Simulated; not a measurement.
## Geometry relaxation of LuRh2Si2

The run: geometry relaxation of LuRh2Si2 (I4/mmm, 5 atoms in the cell). Method and program: DFT r2SCAN, scalar-relativistic, plane waves, PAW, no spin polarisation.

The structure derives from an entry of the Crystallography Open Database.

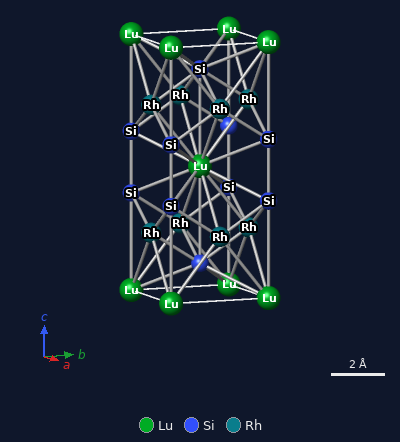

Figure 1. The structure as given in the input (ball-and-stick view of the cell 2 times as large as that of the calculation, set on its symmetry axes, seen slightly off an axis).

### Summary

| quantity | value |
| --- | --- |
| outcome | converged |
| space group (tolerance 0.01 Å) | I4/mmm (139) |
| electrons treated | 67 |
| free energy | −28858.1405 eV |
| Fermi energy | 16.844 eV |
| gap on the k-point mesh | none (metallic) |
| pressure | 0.48 GPa |
| final volume | 78.84 Å³ |
| field gradient V_zz (10²¹ V/m²) | Lu −7.88, Si 0.17, Si 0.17, Rh −1.01, Rh −1.01 |
| largest force (length of the vector) at the end | 0.006 eV/Å |
| final cell | a = 5.672 Å, b = 5.672 Å, c = 5.672 Å, α = 138.66°, β = 138.66°, γ = 59.90° |
| hardware | 2 threads of AMD EPYC (Zen 5), 16 GiB of memory available, shared host |
| wall time | 38 s (CPU time 74 s) |
| peak memory | 1.5 GiB |

Warnings of the run: the field gradients leave out spin–orbit coupling; the SCF threshold is looser than advised for the printed stress.

### Input
```yaml
crystal:
  lattice:
    - [-2.0025, 2.0025, 4.915]
    - [2.0025, -2.0025, 4.915]
    - [2.0025, 2.0025, -4.915]
  atoms:
    - { symbol: Lu, position: [0.0, 0.0, 0.0] }
    - { symbol: Si, position: [0.3794466352, 0.3794466352, 0.0] }
    - { symbol: Si, position: [0.6205533648, 0.6205533648, 0.0] }
    - { symbol: Rh, position: [0.75, 0.25, 0.5] }
    - { symbol: Rh, position: [0.25, 0.75, 0.5] }
basis:
  ecutwfc: 500
  ecutrho_ratio: 4
kpoints:
  mp_grid: { grid: [14, 14, 14] }
hamiltonian:
  xc: r2scan
scf:
  occupations: { method: gaussian, width: 0.05 }
output:
  forces: true
  stress: true
  eigenvalues: true
  populations: true
  efg: { contact_densities: true, quadrupole_moments_barn: { Lu: 3.49 } }
relax:
  f_tol: 0.01
  max_steps: 40
```

Launch command:
```bash
dft run input.yaml --threads 2 --pin off --max-ram 5120MiB --backend cpu --events-out ev --progress --plain --runs-dir out
```

### What the program printed
```
Warning: output.stress: scf.convergence.dr2_threshold = 1e-7 eV (the SCF's general default) is looser than the 5e-10 eV advised for a printed stress (1e-10 eV for each atom of the cell: 5). What an SCF threshold leaves in a stress goes as its square root, and in the free energy as the threshold itself, and one threshold admits the most on a small cell: of the crystals measured, under no hybrid functional and no lock of the moments, on runs that ended without the residual-converged pass, on stresses that held no estimate of that error, the worst erred by over 100 MPa in a component at 1e-7 eV an atom and by under 5 at 1e-10. Every solve of this run answers to scf.convergence.dr2_threshold, and the tensor of one is reported: a single SCF on the reported geometry and on this run's grids (its basis.xc_grid and basis.ecutrho_ratio typed), with scf.convergence.dr2_threshold at 5e-10 eV or tighter, prints it and tightens no other solve. Else set scf.convergence.dr2_threshold to 5e-10 eV or tighter. The threshold is an SCF's pass mark: one that does not reach it within its budget of iterations ends unconverged, or closes short of it on a stop that the run arms, and scf.convergence.dr2_threshold's page says what that costs each kind of run
basis.fft_grid_basis auto: the FFT boxes are laid along the combinations [[1, 0, 1], [0, 1, 1], [0, 0, 1]] of the cell's own vectors, 4.005, 4.005 and 5.672 Å long. The dense box has 30×30×45 points. Along the cell's own vectors, as sized, it would have 45×45×45, 2.25 times as many. Of the 16 symmetry operations that the crystal satisfies within crystal.symmetry.tolerance (time reversal apart; of a slab, those that keep its plane) the dense box along the cell's own vectors carries 16, and the one as laid loses 12 of those. basis.fft_grid_basis: typed keeps the cell's own vectors: state it where this run's energies or levels are differenced outside the engine with another run's, or held beside a run that keeps those vectors.
Lu: projections on atomic orbitals take those of the free atom [Kr 4d10] 4f14 5s2 5p6 5d1 6s2, of charge +0.00 (hamiltonian.pseudopotentials.projection_atoms); the dataset's partial waves leave at most 5.1e-5 of an orbital's norm unspanned inside its sphere
Rh, Lu: output.efg is read without spin–orbit coupling, which moves field gradients at and beside such atoms by some per cent and up to a factor of two; PAW files take it under magnetization.noncollinear and magnetization.spin_orbit
Engine: dft, x86_64-unknown-linux-gnu
Pseudopotentials: kind: paw
Pseudopotential: Lu, paw, valence charge 25, recommended cutoff 500 eV (meta_gga), Lu.paw
Pseudopotential: Si, paw, valence charge 4, recommended cutoff 500 eV (meta_gga), Si.paw
Pseudopotential: Rh, paw, valence charge 17, recommended cutoff 500 eV (meta_gga), Rh.paw
Functional definition: r2SCAN
  parameter k0 = 0.174
  parameter k1 = 0.065
  parameter a1 = 4.9479
  exchange = r2scan_x(k0 = k0, k1 = k1, a1 = a1)
  correlation = r2scan_c
Crystal: 5 atoms, lattice volume = 78.837 Å³
Basis set: ecut = 500 eV, 2065 PW (Γ), FFT grids on a1+a3, a2+a3, a3, exchange–correlation on 120×120×180 points (64 copies of the dense FFT grid, shifted against one another)
Bands: 41, of which v1, the nominal top of the filled ones, is band 34 counted from 1 (33 counted from 0)
Symmetry: 16 space group operations
Space group: I4/mmm (ITA 139), of the structure as read, at distance tolerance 4.3e-5 Å
k-points: 244 of 2744
Non-local potential: Lu, projectors of the file, l = 0: 3, l = 1: 2, l = 2: 2, l = 3: 3
Non-local potential: Si, projectors of the file, l = 0: 2, l = 1: 2, l = 2: 2
Non-local potential: Rh, projectors of the file, l = 0: 3, l = 1: 2, l = 2: 2, l = 3: 1
PAW form: soft (Blöchl's): semilocal exchange-correlation on the pseudo side does not see the compensation charge
PAW frozen core: Lu, regenerated for the run's functional (the file was generated under x = pbe(κ = 0.804, μ = 0.2195149727645171), c = pbe(β = 0.06672455060314922))
PAW frozen core: Si, regenerated for the run's functional (the file was generated under x = pbe(κ = 0.804, μ = 0.2195149727645171), c = pbe(β = 0.06672455060314922))
PAW frozen core: Rh, regenerated for the run's functional (the file was generated under x = pbe(κ = 0.804, μ = 0.2195149727645171), c = pbe(β = 0.06672455060314922))
PAW one-centre angular grid: Lu, 974 points (default); XC on 160 Gauss nodes
PAW one-centre angular grid: Si, 302 points (default); XC on 160 Gauss nodes
PAW one-centre angular grid: Rh, 590 points (default); XC on 160 Gauss nodes
Initial density: superposition of atomic densities (neutral atoms: chi_scale 0, normalization atom), corrected by the library's trained network
Initial wavefunctions: pseudopotential atomic-orbital guess
Functional: x = r2scan, c = r2scan; τ floored in thin density (d = 2e-4 eV/Å³)
SCF iter   1: F=—  HF=-28858.126296 eV  |F-HF|=—  |Δ(HF+E_count)|=         —  Δρ=9.98e-3  dr2=7.81e-2  dr2_τ=6.92e-2  ethr=1.77e-3  ⟨swp⟩=6.5  Hψ=45160  notcnv=0  defer=12
preconditioner: auto → Kerker (q_TF=auto, 2.655 Å⁻¹)  [metal: Δε(μ)=0.000 eV  Ē_g=11.048 eV  σ=0.050 eV  W_gap=0.01  n_scr=32 (ndim 8)  ℏωp=29.3 eV  f_vac=0.000  D(μ)=2.40/eV (n_scr^D=14)]
SCF iter   2: F=—  HF=-28858.152508 eV  |F-HF|=—  |Δ(HF+E_count)|=   2.62e-2  Δρ=6.56e-3  dr2=2.51e-2  dr2_τ=4.47e-3  ethr=1.17e-4  ⟨swp⟩=3.8  Hψ=29113  notcnv=0  defer=462
SCF iter   3: F=—  HF=-28858.140966 eV  |F-HF|=—  |Δ(HF+E_count)|=   1.15e-2  Δρ=4.30e-3  dr2=1.07e-2  dr2_τ=7.09e-4  ethr=3.74e-5  ⟨swp⟩=3.0  Hψ=22530  notcnv=0  defer=456
SCF iter   4: F=—  HF=-28858.140543 eV  |F-HF|=—  |Δ(HF+E_count)|=   4.23e-4  Δρ=1.30e-3  dr2=2.39e-3  dr2_τ=1.57e-4  ethr=1.60e-5  ⟨swp⟩=2.3  Hψ=19098  notcnv=0  defer=453
SCF iter   5: F=—  HF=-28858.140432 eV  |F-HF|=—  |Δ(HF+E_count)|=   1.11e-4  Δρ=5.25e-4  dr2=2.35e-4  dr2_τ=8.71e-6  ethr=3.57e-6  ⟨swp⟩=2.3  Hψ=13851  notcnv=0  defer=453
SCF iter   6: F=—  HF=-28858.140488 eV  |F-HF|=—  |Δ(HF+E_count)|=   5.59e-5  Δρ=1.51e-4  dr2=2.53e-5  dr2_τ=4.96e-7  ethr=3.51e-7  ⟨swp⟩=2.0  Hψ=16886  notcnv=0  defer=453
SCF iter   7: F=-28858.140494 eV  HF=-28858.140495 eV  |F-HF|=8.81e-7  |Δ(HF+E_count)|=   6.71e-6  Δρ=5.56e-5  dr2=2.27e-6  dr2_τ=1.41e-7  ethr=3.73e-9  ⟨swp⟩=11.2  Hψ=68623  notcnv=0
SCF 1 converged in 7 iterations: F = -28858.140494 eV  dr2 = 2.27e-6
  greatest PAW one-centre occupation: 1.000 electrons in one spin orbital (limit 2), on the Rh atom at site 4 (counted from 0), in its partial waves of l = 1
relax step   1: F+E_penalty+E_count = -28858.14049374 eV  Δ(F+E_penalty+E_count) = +0.000e0 eV  max|allowed force component| = 5.715e-3 eV/Å  Δτ_max = 0.0000 Å  (7 SCF iters, dr2 threshold 2.50e-6 eV, accepted)
Initial density: handed on by an earlier stage of this run
Initial wavefunctions: those handed on with the density
iter 1 solved again at ethr=3.38e-9 eV; its pass at ethr=3.10e-3 eV (dr2=2.27e-6 eV) is discarded
SCF iter   1: F=—  HF=-28858.140495 eV  |F-HF|=—  |Δ(HF+E_count)|=         —  Δρ=5.56e-5  dr2=2.27e-6  dr2_τ=1.41e-7  ethr=3.38e-9  ⟨swp⟩=1.0  Hψ=25903  notcnv=0
preconditioner: auto → Kerker (q_TF=auto, 2.655 Å⁻¹)  [metal: Δε(μ)=0.008 eV  Ē_g=10.902 eV  σ=0.050 eV  W_gap=0.09  n_scr=32 (ndim 8)  ℏωp=29.3 eV  f_vac=0.000  D(μ)=2.18/eV (n_scr^D=14)]
SCF iter   2: F=—  HF=-28858.140495 eV  |F-HF|=—  |Δ(HF+E_count)|=   3.18e-7  Δρ=4.60e-5  dr2=1.30e-6  dr2_τ=5.36e-8  ethr=3.38e-9  ⟨swp⟩=2.0  Hψ=16629  notcnv=0
SCF iter   3: F=—  HF=-28858.140495 eV  |F-HF|=—  |Δ(HF+E_count)|=   1.53e-7  Δρ=2.40e-5  dr2=4.99e-7  dr2_τ=2.15e-8  ethr=1.94e-9  ⟨swp⟩=2.0  Hψ=15501  notcnv=0
SCF iter   4: F=-28858.140496 eV  HF=-28858.140495 eV  |F-HF|=8.41e-8  |Δ(HF+E_count)|=   4.01e-7  Δρ=1.04e-5  dr2=9.84e-8  dr2_τ=6.50e-9  ethr=1.49e-10  ⟨swp⟩=6.3  Hψ=55242  notcnv=0
SCF 2 converged in 4 iterations: F = -28858.140496 eV  dr2 = 9.84e-8
relax step   2: F+E_penalty+E_count = -28858.14049558 eV  Δ(F+E_penalty+E_count) = -1.838e-6 eV  max|allowed force component| = 5.752e-3 eV/Å  Δτ_max = 0.0000 Å  (4 SCF iters, accepted)
iter 1 solved again at ethr=1.47e-10 eV; its pass at ethr=3.10e-3 eV (dr2=9.83e-8 eV) is discarded
SCF iter   1: F=—  HF=-28858.140495 eV  |F-HF|=—  |Δ(HF+E_count)|=         —  Δρ=1.04e-5  dr2=9.84e-8  dr2_τ=6.50e-9  ethr=1.47e-10  ⟨swp⟩=1.0  Hψ=34673  notcnv=0
SCF iter   2: F=-28858.140496 eV  HF=-28858.140496 eV  |F-HF|=4.38e-8  |Δ(HF+E_count)|=   6.27e-8  Δρ=8.35e-6  dr2=6.61e-8  dr2_τ=1.80e-9  ethr=1.47e-10  ⟨swp⟩=5.0  Hψ=38880  notcnv=0
SCF 3 converged in 2 iterations: F = -28858.140496 eV  dr2 = 6.61e-8
```

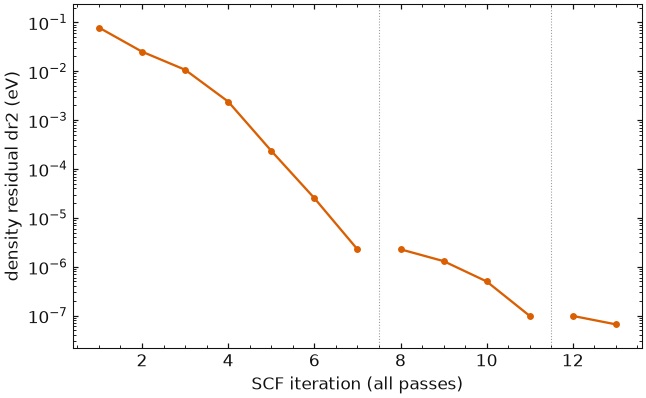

Figure 2. Convergence of the self-consistent field: density residual dr2 against the SCF iteration. Dotted lines part the SCF passes that the log prints in full.

```
SCF converged after 2 iterations
Free energy (F): -28858.140496 eV
Harris-Foulkes:  -28858.140496 eV  (|F-HF|=4.38e-8)
Internal energy: -28858.137774 eV  (E = F + TS)
E sigma→0 (E₀):  -28858.139135 eV
Entropy (-TS):   -0.002722 eV (-0.544 meV/atom)
Fermi energy:    16.844475 eV
--- Per-component energies (eV) ---
  E_band       = -258.392758
  E_kinetic    = 1658.627695
  E_local      = -10981.623029  (includes V_loc(G=0)·N_el)
  E_nonlocal   = 1326.027602
  E_hartree    = 4448.133160
  E_xc         = -757.546343
  E_vxc        = -1030.691319  (∫ρ·V_xc dr)
  E_paw        = -15630.494302  (= ΣΔE_a)
  E_vpaw       = -190.765381  (= ΣTr[D̂ρ^β])
  E_aug_tail   = 0.001225  (compensation charges beyond the density's cutoff)
  E_vtau       = 63.755450  (kinetic-family band-sum trace: ∫τ·v_τ [+ j·A + Jᵃ·Aᵃ] dr)
  E_ewald      = -8921.048521
  E_core_change = -0.215262  (= ΣΔE_core)
  E_smearing   = -0.002722  (= −TS)
  E_closure    = -0.000000  (closes the sum)
  Σ components = -28858.140496   (vs F -28858.140496, Δ=0.00e0)
--- Forces (eV/Å), atoms counted from 1 ---
  atom   1  Lu     0.00000000     0.00000000     0.00000000
  atom   2  Si     0.00000000     0.00000000     0.00576116
  atom   3  Si    -0.00000000     0.00000000    -0.00576116
  atom   4  Rh    -0.00000000     0.00000000     0.00000000
  atom   5  Rh     0.00000000     0.00000000     0.00000000
  max |Σ_I F_I| component: 7.98e-17 eV/Å
--- Stress (GPa, compression-positive) ---
        0.327272       0.000000       0.000000
        0.000000       0.327272      -0.000000
        0.000000       0.000000       0.785660
  P = ⅓ Tr σ = 0.4801 GPa (4.801 kbar)
--- PAW observables at the nuclei: V_zz in 10²¹ V/m², potentials from the cell's mean, atoms counted from 1 ---
  atom   1  Lu V_zz =    -7.876273   η = 0.0000   by run symmetry: allowed   C_q = -664.6616 MHz
            electrostatic potential = -13873.722187 V   contact ρ = 6961526.607434 e/Å³
  atom   2  Si V_zz =    +0.170796   η = 0.0000   by run symmetry: allowed
            electrostatic potential = -1368.777612 V   contact ρ = 12788.507175 e/Å³
  atom   3  Si V_zz =    +0.170796   η = 0.0000   by run symmetry: allowed
            electrostatic potential = -1368.777612 V   contact ρ = 12788.507175 e/Å³
  atom   4  Rh V_zz =    -1.009795   η = 0.0000   by run symmetry: allowed
            electrostatic potential = -7023.493299 V   contact ρ = 789344.042866 e/Å³
  atom   5  Rh V_zz =    -1.009795   η = 0.0000   by run symmetry: allowed
            electrostatic potential = -7023.493299 V   contact ρ = 789344.042866 e/Å³
--- Band table (eV; the first three rows and the last of 244) ---
  k-point 0: bands = ["-64.3532", "-64.3086", "-41.1567", "-31.6156", "-31.6156", "-31.4030", "-31.3828", "-31.3828", "-31.3461", "-11.1837", "-11.1837", "-11.1779", "5.0019", "8.4405", "9.9330", "11.3489", "11.3489", "11.6627", "11.6823", "11.6823", "11.6917", "11.6995", "11.7121", "11.8945", "11.8945", "13.3223", "14.0543", "14.0543", "14.5768", "14.7927", "15.3821", "15.9926", "15.9926", "16.4850", "16.9156", "19.0411", "19.0411", "20.0854", "20.7785", "21.3994", "23.1743"]
  k-point 1: bands = ["-64.3521", "-64.3097", "-41.1566", "-31.6173", "-31.6031", "-31.4015", "-31.3961", "-31.3816", "-31.3475", "-11.1871", "-11.1864", "-11.1774", "5.1001", "8.4807", "10.0346", "11.2488", "11.3978", "11.6628", "11.6786", "11.6833", "11.6962", "11.7134", "11.7209", "11.9063", "11.9197", "13.0969", "13.9681", "14.3037", "14.4916", "14.7835", "15.2749", "15.5927", "15.9644", "16.3721", "17.1704", "18.3133", "19.3190", "20.4531", "21.0277", "21.9325", "22.7385"]
  k-point 2: bands = ["-64.3490", "-64.3128", "-41.1563", "-31.6219", "-31.5679", "-31.4334", "-31.3974", "-31.3784", "-31.3513", "-11.1965", "-11.1940", "-11.1759", "5.3779", "8.5909", "10.3014", "11.0021", "11.5192", "11.6632", "11.6816", "11.6848", "11.6859", "11.7162", "11.7294", "11.9591", "12.0752", "12.7813", "13.5479", "14.3709", "14.6667", "14.6948", "15.0019", "15.0088", "15.8868", "16.1345", "17.4737", "17.5383", "20.0048", "20.6552", "21.3289", "22.0025", "22.9778"]
  k-point 243: bands = ["-64.3532", "-64.3086", "-41.1569", "-31.6157", "-31.6157", "-31.4024", "-31.3828", "-31.3828", "-31.3460", "-11.1868", "-11.1825", "-11.1825", "6.1159", "6.8396", "10.0214", "11.5452", "11.5667", "11.5667", "11.6108", "11.6542", "11.6542", "11.6927", "11.7022", "11.7022", "11.8974", "12.6723", "13.4667", "13.6738", "13.6738", "15.4076", "16.2042", "16.2042", "16.7694", "16.9154", "18.5499", "19.6639", "20.8505", "20.8866", "20.8866", "21.8069", "22.5389"]
--- Relaxed structure (2 steps of the walk, 2 accepted, 0 SCFs on fresh bases) ---
  F+E_penalty+E_count = -28858.14049558 eV   max|allowed force component| = 5.752e-3 eV/Å
  atoms:
    - { symbol: Lu, position: [0.0, 0.0, 0.0] }
    - { symbol: Si, position: [0.3794466352, 0.3794466352, 0.0] }
    - { symbol: Si, position: [0.6205533648, 0.6205533648, 0.0] }
    - { symbol: Rh, position: [0.7500000000000001, 0.24999999999999994, 0.5000000000000001] }
    - { symbol: Rh, position: [0.24999999999999994, 0.7500000000000001, 0.5000000000000001] }
--- Löwdin populations: 5 sites ---
  site symbol       q [e]
     0     Lu     24.6324
     1     Si      4.1072
     2     Si      4.1072
     3     Rh     16.8620
     4     Rh     16.8620
  spilling = 0.006405 (of n_electrons = 67.000000)
```

### Trajectory as extended XYZ (Å, eV, eV/Å), 2 frames, from step=1 to step=2
```
5
Lattice="-2.0025 2.0025 4.9150 2.0025 -2.0025 4.9150 2.0025 2.0025 -4.9150" Properties=species:S:1:pos:R:3:forces:R:3 step=1 energy=-28858.14049
Lu    0.0000    0.0000    0.0000    0.0000   0.0000   0.0000
Si    0.0000    0.0000    3.7300    0.0000   0.0000   0.0057
Si    0.0000    0.0000    6.1000    0.0000   0.0000  -0.0057
Rh    0.0000    2.0025    2.4575    0.0000   0.0000   0.0000
Rh    2.0025    0.0000    2.4575    0.0000   0.0000   0.0000
5
Lattice="-2.0025 2.0025 4.9150 2.0025 -2.0025 4.9150 2.0025 2.0025 -4.9150" Properties=species:S:1:pos:R:3:forces:R:3 step=2 energy=-28858.14050
Lu    0.0000    0.0000    0.0000    0.0000   0.0000   0.0000
Si    0.0000    0.0000    3.7300    0.0000   0.0000   0.0058
Si    0.0000    0.0000    6.1000    0.0000   0.0000  -0.0058
Rh    0.0000    2.0025    2.4575    0.0000   0.0000   0.0000
Rh    2.0025    0.0000    2.4575    0.0000   0.0000   0.0000
```
